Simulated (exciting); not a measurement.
# The O K edge of ZnGeO₃, electron and core hole interacting

ZnGeO₃ (space group R3̄, No. 148), a = 5.045 Å and c = 14.083 Å. The absorbing O atom has two Ge at 1.90 to 1.96 Å and one Zn at 2.02 Å as nearest neighbours. The O K edge comes from the Bethe–Salpeter equation on LDA bands in exciting, an all-electron program, with 36 empty bands on 3 × 3 × 3 k-points and a Lorentzian half width of 0.45 eV. The legend names which part of the interaction between the excited electron and the core hole is kept.

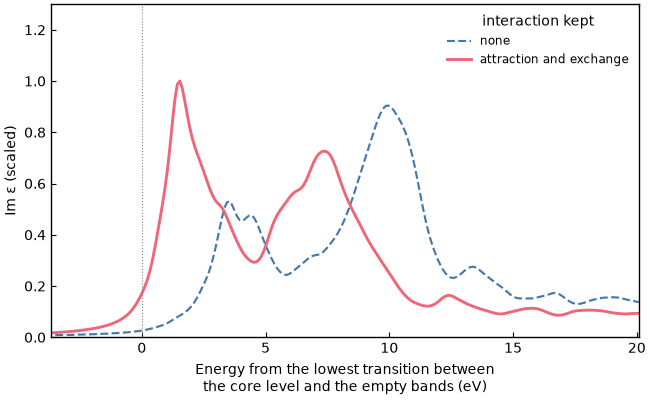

In the range drawn the curve without any interaction is highest at 9.9 eV, the one with the full interaction at 1.5 eV. Of the absorption drawn, the part below 3 eV rises from 6 to 31 %: the attraction between the electron and the hole moves weight down. The first bright line lies 0.6 eV above the plot's zero. On 27 k-points such energies aren't converged. Fine structure above the first lines is partly a ripple of the mesh. Absolute edge energies aren't given, since Kohn–Sham levels miss them by far. The structure is taken as given: this run doesn't tell whether it is the form that the compound takes at room conditions.

Values given without a source come from calculations.

Wall times in the study that this comes from, which may hold more runs than are used here (exciting, LDA, LAPW, ZnGeO3, 10 atoms, k-mesh 3×3×3), on shared hosts:

| run | empty bands | hardware | runs | wall time |
| --- | --- | --- | --- | --- |
| SCF | – | 2 MPI ranks of Arm Neoverse V1 | 2 | 3 to 3.2 min each |
| core-level BSE | 36 | 2 MPI ranks of Arm Neoverse V1 | 1 | 29 min |
| independent-particle core spectrum, from stored matrix elements | 36 | 2 threads of Arm Neoverse V1 | 1 | 3 s |

Each time is that of one step. Some steps read the files of earlier runs, which need not all be listed here.
